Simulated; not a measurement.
# C3H10GeO: a spread of methods and bases

Aim: run C3H10GeO under a spread of inputs, and see what each costs and gives.

Method: the settings change from run to run; program: unnamed code, Gaussian basis.

## Step 1: The geometry

An earlier PBE0-D4 in a triple-zeta def2 set relaxation fixed the geometry.

SMILES `CC(C)[O][GeH3]`, 15 atoms, charge 0, spin multiplicity 1.

Atoms are counted from 1 here; the program's logs count them from 0.

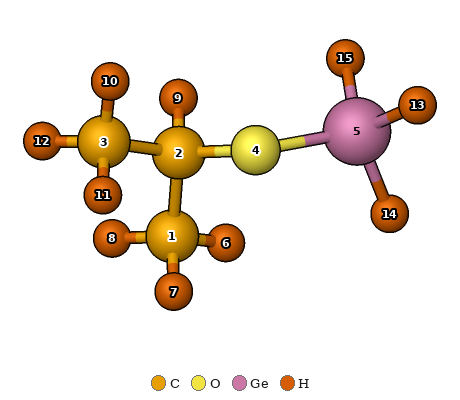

The structure; carbon amber, oxygen yellow, germanium pink, hydrogen orange; atoms are numbered from 1 in the order of the file.

## Step 2: PBE0/cc-pVDZ

This run has multiplicity 3, finite nuclei, a point charge of 0.50 e beside it.

Contents of in.yaml:

```yaml
crystal:
  periodic: [false, false, false]
  atoms:
    - {symbol: C, position_ang: [-0.865450, -1.212826, -0.063475]}
    - {symbol: C, position_ang: [0.121531, -0.198995, 0.485640]}
    - {symbol: C, position_ang: [1.306447, -0.865488, 1.151073]}
    - {symbol: O, position_ang: [0.633162, 0.630860, -0.544539]}
    - {symbol: Ge, position_ang: [-0.380392, 1.910421, -1.249717]}
    - {symbol: H, position_ang: [-1.729221, -0.724008, -0.521773]}
    - {symbol: H, position_ang: [-0.381601, -1.831801, -0.823338]}
    - {symbol: H, position_ang: [-1.235163, -1.864237, 0.732130]}
    - {symbol: H, position_ang: [-0.394924, 0.424336, 1.233900]}
    - {symbol: H, position_ang: [1.999954, -0.114999, 1.533673]}
    - {symbol: H, position_ang: [1.839529, -1.487698, 0.427841]}
    - {symbol: H, position_ang: [0.981505, -1.497342, 1.981061]}
    - {symbol: H, position_ang: [0.606686, 2.835771, -1.968243]}
    - {symbol: H, position_ang: [-1.400729, 1.318998, -2.241594]}
    - {symbol: H, position_ang: [-1.123134, 2.626306, -0.103241]}
basis:
  gaussian: {orbitals: cc-pVDZ, nuclear_model: gaussian, point_charges: [{charge: 0.50, position_ang: [6.403, -0.902, -0.171]}]}
magnetization: {spin_polarized: true, initial_magnetization: 2}
hamiltonian: {xc: {name: PBE0}}
output: {forces: true}
```

Run with:

```console
dft run in.yaml --threads 4 --pin off --events-out ev --progress --plain --max-ram 11315MiB
```

Output:

```text
Functional definition: PBE0
  name "PBE0"
  cite "Adamo & Barone, J. Chem. Phys. 110, 6158 (1999) doi:10.1063/1.478522"
  cite "Perdew, Burke & Ernzerhof, Phys. Rev. Lett. 77, 3865 (1996) doi:10.1103/PhysRevLett.77.3865"
  parent pbe
  parameter a = 0.25
  parameter kappa = 0.804
  parameter beta = 0.06672455060314922
  exchange = (1 - a)*pbe_x(kappa = kappa, mu = beta*pi^2/3) + a*exact_x
  correlation = pbe_c(beta = beta)
1275 factors; integrals over basis functions are off by at most 9.0e-4 eV
mean field evaluation 1: about -61809.6584 eV, gradient 4.2e1 eV
mean field evaluation 2: about -61789.5898 eV, gradient 7.7e1 eV
mean field evaluation 4: about -61818.3751 eV, gradient 1.1e1 eV
mean field evaluation 8: about -61818.8974 eV, gradient 5.4e-1 eV
mean field evaluation 16: about -61819.0843 eV, gradient 5.2e-3 eV
mean field evaluation 32: about -61818.9550 eV, gradient 1.4e0 eV
mean field -61819.08425855 eV, -2271.8094440216 hartree, gradient 5.4e-5 eV, S^2 2.005964; 4 other end points of the search recorded, 0 dependent functions left out
the calculation of the forces begins
reference -61819.08429096 eV, -2271.8094452124 hartree; 35, 33 occupied and 98, 100 virtual orbitals, 1275 factors
Total energy: -61819.08429096 eV, -2271.8094452124 hartree
Atom 0 at    -0.865450    -1.212826    -0.063475 Å, force    -0.343588    -0.010534    -0.695534 eV/Å
Atom 1 at     0.121531    -0.198995     0.485640 Å, force     1.099221    -0.512786     0.976262 eV/Å
Atom 2 at     1.306447    -0.865488     1.151073 Å, force    -0.067106     0.023730    -0.202794 eV/Å
Atom 3 at     0.633162     0.630860    -0.544539 Å, force     2.876276    -4.373154     2.288025 eV/Å
Atom 4 at    -0.380392     1.910421    -1.249717 Å, force    -3.302838     5.077206    -2.453391 eV/Å
Atom 5 at    -1.729221    -0.724008    -0.521773 Å, force    -0.094746     0.123488    -0.080765 eV/Å
Atom 6 at    -0.381601    -1.831801    -0.823338 Å, force     0.071513    -0.149562    -0.169759 eV/Å
Atom 7 at    -1.235163    -1.864237     0.732130 Å, force     0.087098    -0.154742     0.479929 eV/Å
Atom 8 at    -0.394924     0.424336     1.233900 Å, force    -0.279089     0.382599    -0.206919 eV/Å
Atom 9 at     1.999954    -0.114999     1.533673 Å, force     0.159737     0.199650     0.140599 eV/Å
Atom 10 at     1.839529    -1.487698     0.427841 Å, force     0.153310    -0.210099    -0.126806 eV/Å
Atom 11 at     0.981505    -1.497342     1.981061 Å, force    -0.135147    -0.246523     0.318623 eV/Å
Atom 12 at     0.606686     2.835771    -1.968243 Å, force     0.017739    -0.122214    -0.038335 eV/Å
Atom 13 at    -1.400729     1.318998    -2.241594 Å, force    -0.140841     0.023542    -0.125346 eV/Å
Atom 14 at    -1.123134     2.626306    -0.103241 Å, force    -0.101817    -0.062383    -0.093598 eV/Å
Dipole moment:    -0.077778    -0.664726     0.459749 e Å
```

Run time: 6.5 s. Hardware: 4 threads of Arm Neoverse V1, shared host.

Largest force 6.535 eV/Å, dipole 3.90 D, ⟨S²⟩ 2.006.

## Step 3: CAM-B3LYP/def2-TZVPD

Options: density fitting with def2-universal-jkfit, D3(BJ) with three-body dispersion.

Edit in.yaml of step 2 so:

```diff
@@ -19,5 +19,3 @@
 basis:
-  gaussian: {orbitals: cc-pVDZ, nuclear_model: gaussian, point_charges: [{charge: 0.50, position_ang: [6.403, -0.902, -0.171]}]}
-magnetization: {spin_polarized: true, initial_magnetization: 2}
-hamiltonian: {xc: {name: PBE0}}
-output: {forces: true}
+  gaussian: {orbitals: def2-TZVPD, fitting: {mean_field: def2-universal-jkfit}}
+hamiltonian: {xc: {name: CAM-B3LYP}, dispersion: d3bjatm}
```

Same command.

Output:

```text
Functional definition: CAM-B3LYP
  name "CAM-B3LYP"
  cite "Yanai, Tew & Handy, Chem. Phys. Lett. 393, 51 (2004) doi:10.1016/j.cplett.2004.06.011"
  cite "Iikura, Tsuneda, Yanai & Hirao, J. Chem. Phys. 115, 3540 (2001) doi:10.1063/1.1383587"
  cite "Becke, Phys. Rev. A 38, 3098 (1988) doi:10.1103/PhysRevA.38.3098"
  cite "Lee, Yang & Parr, Phys. Rev. B 37, 785 (1988) doi:10.1103/PhysRevB.37.785"
  cite "Vosko, Wilk & Nusair, Can. J. Phys. 58, 1200 (1980) doi:10.1139/p80-159"
  parameter alpha = 0.19
  parameter beta = 0.46
  parameter omega = 0.33/bohr
  parameter ac = 0.81
  # Exact exchange under (alpha + beta erf(omega r))/r, Becke's under what is left of 1/r.
  exchange = (1 - alpha - beta)*b88_x + beta*b88_x_sr(omega) + alpha*exact_x + beta*exact_x_lr(omega)
  correlation = (1 - ac)*vwn5_c + ac*lyp_c
748 factors; integrals over basis functions are off by at most 8.8e-1 eV
748 factors; integrals over basis functions are off by at most 1.8e-4 eV
mean field evaluation 1: about -61833.8855 eV, gradient 6.8e1 eV
mean field evaluation 2: about -61828.9005 eV, gradient 8.7e1 eV
mean field evaluation 4: about -61842.5906 eV, gradient 3.3e0 eV
mean field evaluation 8: about -61842.6144 eV, gradient 4.4e-2 eV
mean field -61842.61442155 eV, -2272.6741615625 hartree, gradient 6.9e-5 eV, S^2 0.000000; 0 other end points of the search recorded, 0 dependent functions left out
reference -61842.61457833 eV, -2272.6741673239 hartree; 34, 34 occupied and 261, 261 virtual orbitals, 748 factors
Total energy: -61842.85577675 eV, -2272.6830312025 hartree
```

Run time: 6 s. Hardware: 4 threads of Arm Neoverse V1, shared host; peak memory 1.1 GiB.

## Step 4: rPW86-PBE/def2-mTZVP

Options: D3(BJ) dispersion.

Edit in.yaml of step 3 so:

```diff
@@ -19,3 +19,3 @@
 basis:
-  gaussian: {orbitals: def2-TZVPD, fitting: {mean_field: def2-universal-jkfit}}
-hamiltonian: {xc: {name: CAM-B3LYP}, dispersion: d3bjatm}
+  gaussian: {orbitals: def2-mTZVP}
+hamiltonian: {xc: {name: rPW86-PBE}, dispersion: d3bj}
```

The command is unchanged.

Output:

```text
Functional definition: rPW86-PBE
  name "rPW86-PBE"
  cite "Murray, Lee & Langreth, J. Chem. Theory Comput. 5, 2754 (2009) doi:10.1021/ct900365q"
  cite "Perdew, Burke & Ernzerhof, Phys. Rev. Lett. 77, 3865 (1996) doi:10.1103/PhysRevLett.77.3865"
  parent pbe
  exchange = rpw86_x
  correlation = pbe_c
1487 factors; their error is unknown
mean field evaluation 1: about -61856.7713 eV, gradient 9.4e1 eV
mean field evaluation 2: about -61731.1803 eV, gradient 2.3e2 eV
mean field evaluation 4: about -61874.2121 eV, gradient 1.8e1 eV
mean field evaluation 8: about -61874.8481 eV, gradient 3.9e-1 eV
mean field evaluation 16: about -61874.7657 eV, gradient 2.6e-3 eV
mean field -61874.76567104 eV, -2273.8556981881 hartree, gradient 7.8e-5 eV, S^2 0.000000; 0 other end points of the search recorded, 0 dependent functions left out
reference -61874.76580211 eV, -2273.8557030048 hartree; 34, 34 occupied and 113, 113 virtual orbitals, 1487 factors
Total energy: -61875.07733250 eV, -2273.8671515356 hartree
```

Wall time 4.1 s (4 threads of Arm Neoverse V1, shared host).

## Step 5: PBEsol/6-31G*

Set apart from the defaults: finite nuclei.

Edit in.yaml of step 4 so:

```diff
@@ -19,3 +19,4 @@
 basis:
-  gaussian: {orbitals: def2-mTZVP}
-hamiltonian: {xc: {name: rPW86-PBE}, dispersion: d3bj}
+  gaussian: {orbitals: "6-31G*", nuclear_model: gaussian}
+hamiltonian: {xc: {name: PBEsol}}
+output: {forces: true}
```

Launched as before.

Output:

```text
Functional definition: PBEsol
  name "PBEsol"
  cite "Perdew et al., Phys. Rev. Lett. 100, 136406 (2008) doi:10.1103/PhysRevLett.100.136406"
  cite "Perdew, Burke & Ernzerhof, Phys. Rev. Lett. 77, 3865 (1996) doi:10.1103/PhysRevLett.77.3865"
  parent pbesol
  exchange = pbesol_x
  correlation = pbesol_c
1447 factors; their error is unknown
mean field evaluation 1: about -61743.0798 eV, gradient 7.1e1 eV
mean field evaluation 2: about -61700.6822 eV, gradient 1.6e2 eV
mean field evaluation 4: about -61753.7374 eV, gradient 1.0e1 eV
mean field evaluation 8: about -61753.9341 eV, gradient 2.3e-1 eV
mean field evaluation 16: about -61753.8592 eV, gradient 1.8e-4 eV
mean field -61753.85921691 eV, -2269.4124679522 hartree, gradient 4.1e-5 eV, S^2 0.000000; 0 other end points of the search recorded, 0 dependent functions left out
the calculation of the forces begins
reference -61753.85925531 eV, -2269.4124693633 hartree; 34, 34 occupied and 81, 81 virtual orbitals, 1447 factors
Total energy: -61753.85925531 eV, -2269.4124693633 hartree
Atom 0 at    -0.865450    -1.212826    -0.063475 Å, force     0.154139     0.166210     0.110398 eV/Å
Atom 1 at     0.121531    -0.198995     0.485640 Å, force    -0.089579    -0.123382    -0.094782 eV/Å
Atom 2 at     1.306447    -0.865488     1.151073 Å, force    -0.164477     0.120228    -0.116382 eV/Å
Atom 3 at     0.633162     0.630860    -0.544539 Å, force     0.585212    -0.101084    -0.125461 eV/Å
Atom 4 at    -0.380392     1.910421    -1.249717 Å, force    -0.174725     0.007675     0.013655 eV/Å
Atom 5 at    -1.729221    -0.724008    -0.521773 Å, force    -0.355267     0.215457    -0.203769 eV/Å
Atom 6 at    -0.381601    -1.831801    -0.823338 Å, force     0.205520    -0.254730    -0.309464 eV/Å
Atom 7 at    -1.235163    -1.864237     0.732130 Å, force    -0.164868    -0.287149     0.320776 eV/Å
Atom 8 at    -0.394924     0.424336     1.233900 Å, force    -0.228211     0.261982     0.327737 eV/Å
Atom 9 at     1.999954    -0.114999     1.533673 Å, force     0.295864     0.308104     0.155453 eV/Å
Atom 10 at     1.839529    -1.487698     0.427841 Å, force     0.221459    -0.258422    -0.298462 eV/Å
Atom 11 at     0.981505    -1.497342     1.981061 Å, force    -0.131276    -0.257199     0.330358 eV/Å
Atom 12 at     0.606686     2.835771    -1.968243 Å, force     0.147556     0.121551    -0.103228 eV/Å
Atom 13 at    -1.400729     1.318998    -2.241594 Å, force    -0.178659    -0.053878    -0.179651 eV/Å
Atom 14 at    -1.123134     2.626306    -0.103241 Å, force    -0.122688     0.134638     0.172821 eV/Å
Dipole moment:    -0.200449     0.002327     0.086982 e Å
```

It took 1.6 s on 4 threads of Arm Neoverse V1, shared host.

Largest force 0.607 eV/Å, dipole 1.05 D.

## Step 6: r2SCAN0/def2-mTZVP

Options: D3(BJ) dispersion.

Edit in.yaml of step 5 so:

```diff
@@ -19,4 +19,3 @@
 basis:
-  gaussian: {orbitals: "6-31G*", nuclear_model: gaussian}
-hamiltonian: {xc: {name: PBEsol}}
-output: {forces: true}
+  gaussian: {orbitals: def2-mTZVP}
+hamiltonian: {xc: {name: r2SCAN0}, dispersion: d3bj}
```

Launched as before.

Output:

```text
Warning: the engine holds no damping parameters fitted to this dispersion correction and functional, so the run takes those fitted to r2scan0 beside the three-body term, which d3bj leaves out (hamiltonian.dispersion, under Limitations)
Functional definition: r2SCAN0
  name "r2SCAN0"
  cite "Bursch, Neugebauer, Ehlert & Grimme, J. Chem. Phys. 156, 134105 (2022) doi:10.1063/5.0086040"
  cite "Furness, Kaplan, Ning, Perdew & Sun, J. Phys. Chem. Lett. 11, 8208 (2020) doi:10.1021/acs.jpclett.0c02405"
  cite "Furness, Kaplan, Ning, Perdew & Sun, J. Phys. Chem. Lett. 11, 9248 (2020) doi:10.1021/acs.jpclett.0c03077"
  parent r2scan
  parameter a = 0.25
  parameter k0 = 0.174
  parameter k1 = 0.065
  parameter a1 = 4.9479
  exchange = (1 - a)*r2scan_x(k0 = k0, k1 = k1, a1 = a1) + a*exact_x
  correlation = r2scan_c
1533 factors; their error is unknown
mean field evaluation 1: about -61827.4722 eV, gradient 6.7e1 eV
mean field evaluation 2: about -61819.3211 eV, gradient 9.2e1 eV
mean field evaluation 4: about -61836.5690 eV, gradient 4.0e0 eV
mean field evaluation 8: about -61836.6070 eV, gradient 5.3e-2 eV
mean field evaluation 16: about -61836.7625 eV, gradient 4.3e-5 eV
mean field -61836.76246964 eV, -2272.4591062964 hartree, gradient 4.3e-5 eV, S^2 0.000000; 0 other end points of the search recorded, 0 dependent functions left out
reference -61836.76248087 eV, -2272.4591067091 hartree; 34, 34 occupied and 113, 113 virtual orbitals, 1533 factors
Total energy: -61836.86473678 eV, -2272.4628645443 hartree
```

Run time: 3.6 s. Hardware: 4 threads of Arm Neoverse V1, shared host.

## Step 7: B2GP-PLYP/6-31G*

Edit in.yaml of step 6 so:

```diff
@@ -19,3 +19,4 @@
 basis:
-  gaussian: {orbitals: def2-mTZVP}
-hamiltonian: {xc: {name: r2SCAN0}, dispersion: d3bj}
+  gaussian: {orbitals: "6-31G*"}
+hamiltonian: {xc: {name: B2GP-PLYP}}
+output: {forces: true}
```

Launched as before.

Output:

```text
Functional definition: B2GP-PLYP
  name "B2GP-PLYP"
  cite "Karton, Tarnopolsky, Lamère, Schatz & Martin, J. Phys. Chem. A 112, 12868 (2008) doi:10.1021/jp801805p"
  cite "Becke, Phys. Rev. A 38, 3098 (1988) doi:10.1103/PhysRevA.38.3098"
  cite "Lee, Yang & Parr, Phys. Rev. B 37, 785 (1988) doi:10.1103/PhysRevB.37.785"
  parameter a = 0.65
  parameter c = 0.36
  exchange = (1 - a)*b88_x + a*exact_x
  correlation = (1 - c)*lyp_c + c*(mp2_os + mp2_ss)
1190 factors; integrals over basis functions are off by at most 5.3e-4 eV
mean field evaluation 1: about -61796.8060 eV, gradient 4.4e1 eV
mean field evaluation 2: about -61796.8411 eV, gradient 4.4e1 eV
mean field evaluation 4: about -61800.8222 eV, gradient 5.9e0 eV
mean field evaluation 8: about -61800.8888 eV, gradient 2.1e-1 eV
mean field evaluation 16: about -61800.8889 eV, gradient 5.1e-5 eV
mean field -61800.88890408 eV, -2271.1407770780 hartree, gradient 4.0e-6 eV, S^2 0.000000; 0 other end points of the search recorded, 0 dependent functions left out
13 core orbitals not correlated: weight in the atoms' cores, before any rotation towards them, 1.000 or more for the frozen orbitals, at most 0.000 for the correlated occupied ones
reference -61800.88902465 eV, -2271.1407815086 hartree; 21, 21 occupied and 81, 81 virtual orbitals, 1190 factors
second order -26.05240276 eV of doubles, -0.00000000 eV of singles
the calculation of the forces begins
Total energy: -61810.26788964 eV, -2271.4854484399 hartree
Atom 0 at    -0.865450    -1.212826    -0.063475 Å, force    -0.135395    -0.136463    -0.084194 eV/Å
Atom 1 at     0.121531    -0.198995     0.485640 Å, force    -0.233610     0.025570     0.315922 eV/Å
Atom 2 at     1.306447    -0.865488     1.151073 Å, force     0.183781    -0.078124     0.056354 eV/Å
Atom 3 at     0.633162     0.630860    -0.544539 Å, force     0.368573    -0.050118    -0.134889 eV/Å
Atom 4 at    -0.380392     1.910421    -1.249717 Å, force    -0.149717     0.141227    -0.087410 eV/Å
Atom 5 at    -1.729221    -0.724008    -0.521773 Å, force     0.023741    -0.012536     0.005562 eV/Å
Atom 6 at    -0.381601    -1.831801    -0.823338 Å, force    -0.005246     0.024106     0.019396 eV/Å
Atom 7 at    -1.235163    -1.864237     0.732130 Å, force     0.000023    -0.003582    -0.005177 eV/Å
Atom 8 at    -0.394924     0.424336     1.233900 Å, force     0.025877    -0.036663    -0.032963 eV/Å
Atom 9 at     1.999954    -0.114999     1.533673 Å, force    -0.012949    -0.008094    -0.011152 eV/Å
Atom 10 at     1.839529    -1.487698     0.427841 Å, force    -0.014706     0.021193     0.014206 eV/Å
Atom 11 at     0.981505    -1.497342     1.981061 Å, force     0.003137     0.004573    -0.004146 eV/Å
Atom 12 at     0.606686     2.835771    -1.968243 Å, force     0.008006     0.037215    -0.023463 eV/Å
Atom 13 at    -1.400729     1.318998    -2.241594 Å, force    -0.035246     0.025303    -0.039077 eV/Å
Atom 14 at    -1.123134     2.626306    -0.103241 Å, force    -0.026269     0.046393     0.011031 eV/Å
Dipole moment:    -0.229019     0.021617     0.082003 e Å
```

Run time: 6.5 s. Hardware: 4 threads of Arm Neoverse V1, shared host.

Largest force 0.396 eV/Å, dipole 1.17 D.

## Step 8: PBE0/aug-cc-pVTZ

Options: coordinates scaled by 1.12, the search for lower states set to full.

Contents of in.yaml:

```yaml
crystal:
  periodic: [false, false, false]
  atoms:
    - {symbol: C, position_ang: [-0.969304, -1.358365, -0.071092]}
    - {symbol: C, position_ang: [0.136115, -0.222875, 0.543916]}
    - {symbol: C, position_ang: [1.463220, -0.969346, 1.289201]}
    - {symbol: O, position_ang: [0.709142, 0.706563, -0.609883]}
    - {symbol: Ge, position_ang: [-0.426039, 2.139672, -1.399683]}
    - {symbol: H, position_ang: [-1.936728, -0.810889, -0.584386]}
    - {symbol: H, position_ang: [-0.427393, -2.051617, -0.922138]}
    - {symbol: H, position_ang: [-1.383383, -2.087945, 0.819986]}
    - {symbol: H, position_ang: [-0.442315, 0.475256, 1.381969]}
    - {symbol: H, position_ang: [2.239948, -0.128799, 1.717714]}
    - {symbol: H, position_ang: [2.060272, -1.666221, 0.479182]}
    - {symbol: H, position_ang: [1.099286, -1.677023, 2.218789]}
    - {symbol: H, position_ang: [0.679488, 3.176064, -2.204433]}
    - {symbol: H, position_ang: [-1.568816, 1.477277, -2.510585]}
    - {symbol: H, position_ang: [-1.257910, 2.941463, -0.115630]}
basis:
  gaussian: {orbitals: aug-cc-pVTZ}
hamiltonian: {xc: {name: PBE0}}
scf: {lower_state_search: full}
output: {forces: true}
```

Launched as before.

Output:

```text
Functional definition: PBE0
  name "PBE0"
  cite "Adamo & Barone, J. Chem. Phys. 110, 6158 (1999) doi:10.1063/1.478522"
  cite "Perdew, Burke & Ernzerhof, Phys. Rev. Lett. 77, 3865 (1996) doi:10.1103/PhysRevLett.77.3865"
  parent pbe
  parameter a = 0.25
  parameter kappa = 0.804
  parameter beta = 0.06672455060314922
  exchange = (1 - a)*pbe_x(kappa = kappa, mu = beta*pi^2/3) + a*exact_x
  correlation = pbe_c(beta = beta)
1951 factors; their error is unknown
mean field evaluation 1: about -61815.3239 eV, gradient 6.7e1 eV
mean field evaluation 2: about -61778.3366 eV, gradient 1.4e2 eV
mean field evaluation 4: about -61825.0354 eV, gradient 8.8e0 eV
mean field evaluation 8: about -61825.1883 eV, gradient 2.3e-1 eV
mean field evaluation 16: about -61825.3968 eV, gradient 1.1e-2 eV
mean field -61825.39679453 eV, -2272.0414254401 hartree, gradient 1.6e-5 eV, S^2 0.000000; 0 other end points of the search recorded, 0 dependent functions left out
the calculation of the forces begins
reference -61825.39685662 eV, -2272.0414277216 hartree; 34, 34 occupied and 439, 439 virtual orbitals, 1951 factors
Total energy: -61825.39685662 eV, -2272.0414277216 hartree
Atom 0 at    -0.969304    -1.358365    -0.071092 Å, force     0.159842    -0.020254    -0.164407 eV/Å
Atom 1 at     0.136115    -0.222875     0.543916 Å, force    -0.164711     0.275677    -0.050605 eV/Å
Atom 2 at     1.463220    -0.969346     1.289201 Å, force     0.095298     0.106461    -0.347319 eV/Å
Atom 3 at     0.709142     0.706563    -0.609883 Å, force    -2.697885    -0.192084     1.445539 eV/Å
Atom 4 at    -0.426039     2.139672    -1.399683 Å, force     0.503290    -0.882955     0.663425 eV/Å
Atom 5 at    -1.936728    -0.810889    -0.584386 Å, force     2.557823    -1.310053     1.349280 eV/Å
Atom 6 at    -0.427393    -2.051617    -0.922138 Å, force    -1.354445     1.842583     2.227590 eV/Å
Atom 7 at    -1.383383    -2.087945     0.819986 Å, force     1.144014     1.935549    -2.213279 eV/Å
Atom 8 at    -0.442315     0.475256     1.381969 Å, force     1.523913    -1.746249    -2.238487 eV/Å
Atom 9 at     2.239948    -0.128799     1.717714 Å, force    -2.095792    -2.125570    -1.156140 eV/Å
Atom 10 at     2.060272    -1.666221     0.479182 Å, force    -1.604037     1.833575     2.065138 eV/Å
Atom 11 at     1.099286    -1.677023     2.218789 Å, force     0.794072     1.873192    -2.440380 eV/Å
Atom 12 at     0.679488     3.176064    -2.204433 Å, force    -1.353536    -1.376257     1.054796 eV/Å
Atom 13 at    -1.568816     1.477277    -2.510585 Å, force     1.445707     0.780425     1.384139 eV/Å
Atom 14 at    -1.257910     2.941463    -0.115630 Å, force     1.046447    -0.994041    -1.579293 eV/Å
Dipole moment:    -0.255308     0.043537     0.078225 e Å
```

Wall time 23 s (4 threads of Arm Neoverse V1, shared host); peak memory 2.8 GiB.

Largest force 3.222 eV/Å, dipole 1.30 D.

[end of part 1 of 2]
